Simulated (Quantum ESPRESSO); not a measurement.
# Bands of KBr along high-symmetry lines

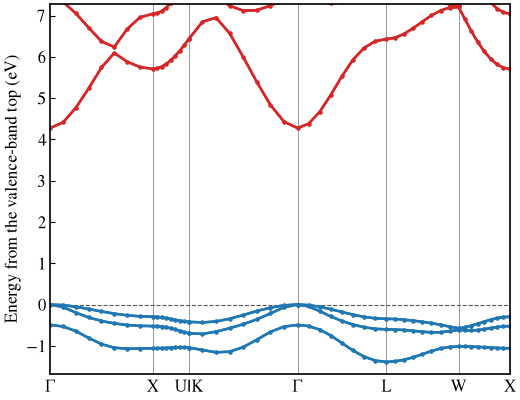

KBr, cubic, space group Fm3̄m (No. 225), a = 6.600 Å. The bands below were calculated in Quantum ESPRESSO with the PBE functional and spin–orbit coupling (a plane-wave cutoff of 1034 eV). Dots are the computed points. Zero is the top of the valence band.

Both band edges lie at Γ on this path. The smallest gap on the path, 4.28 eV, is a vertical one to within 0.01 eV. The top valence bands (3 of them) reach down to −1.4 eV. PBE as a rule gives too small a gap, so the measured one is probably larger.

```
point  highest filled (eV)  lowest empty (eV)  difference (eV)
    Γ                 0.00               4.28             4.28
    X                −0.30               5.71             6.00
    U                −0.42               6.43             6.85
    K                −0.42               6.43             6.85
    L                −0.35               6.43             6.78
    W                −0.57               7.20             7.78
```

Wall times in the study that this comes from, which may hold more runs than are used here (Quantum ESPRESSO's pw.x, PBE, spin-orbit, KBr, 2 atoms, cutoff 76 Ry), all on 4 MPI ranks of Arm Neoverse V1, shared host:

| run | k-mesh | wall time |
| --- | --- | --- |
| SCF | 6×6×6 | 40 s |
| bands at fixed density | – | 43 s |

Each time is that of one step. Some steps read the files of earlier runs, which need not all be listed here.

[This study's Quantum ESPRESSO runs used version 7.5.]
